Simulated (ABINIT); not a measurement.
# Which axis? Three views of TlBi₂

TlBi₂, hexagonal, space group P6/mmm (No. 191); a = 5.754 Å and c = 3.407 Å. The picture shows the structure after relaxing cell and atoms with PBE in ABINIT.

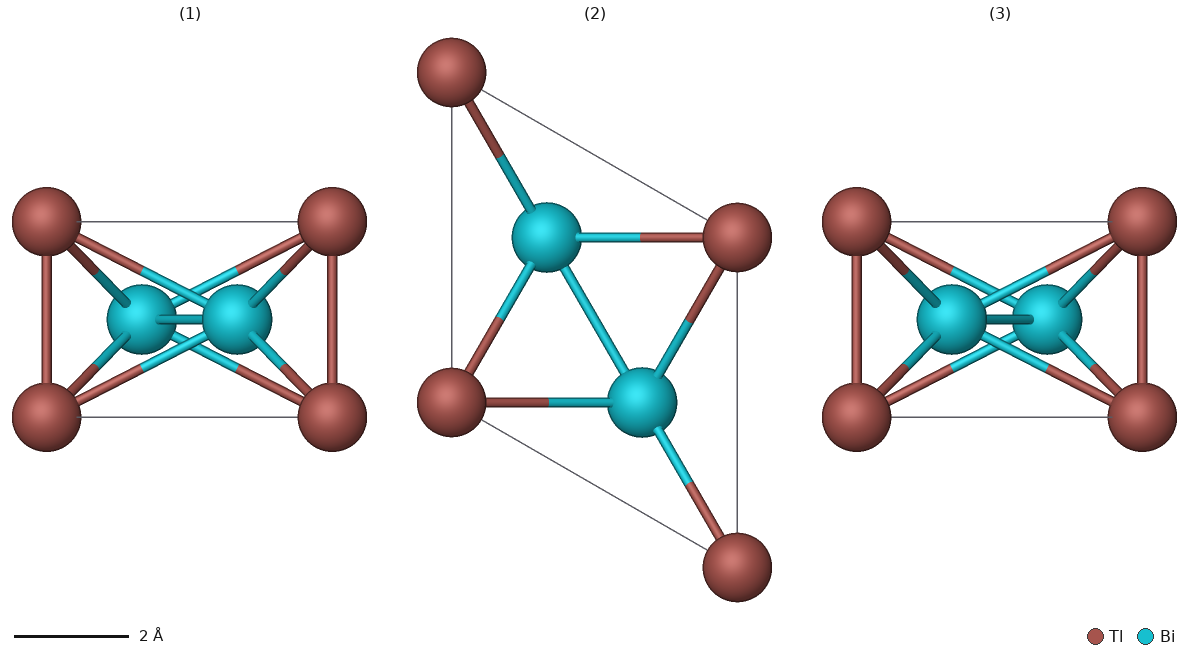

## Read from the plot

1. Which panel looks down c?

## Answers

1. Panel (2). Down c the outline of a hexagonal cell is a rhombus with angles of 60° and 120°, 5.75 Å on a side. The other two show rectangles of 4.98 by 3.41 Å, since a and b make an angle of 120° and so one of them is seen foreshortened.

Atoms that lie behind one another merge in such a view: the 10 balls drawn show at 6 places down a, 6 places down b and 6 places down c.

Run time: 4.7 min on 4 MPI ranks of Arm Neoverse V1, shared host (ABINIT, relax cell and atoms, PBE, TlBi2, 3 atoms, k-mesh 6×6×8, cutoff 544.2 eV).
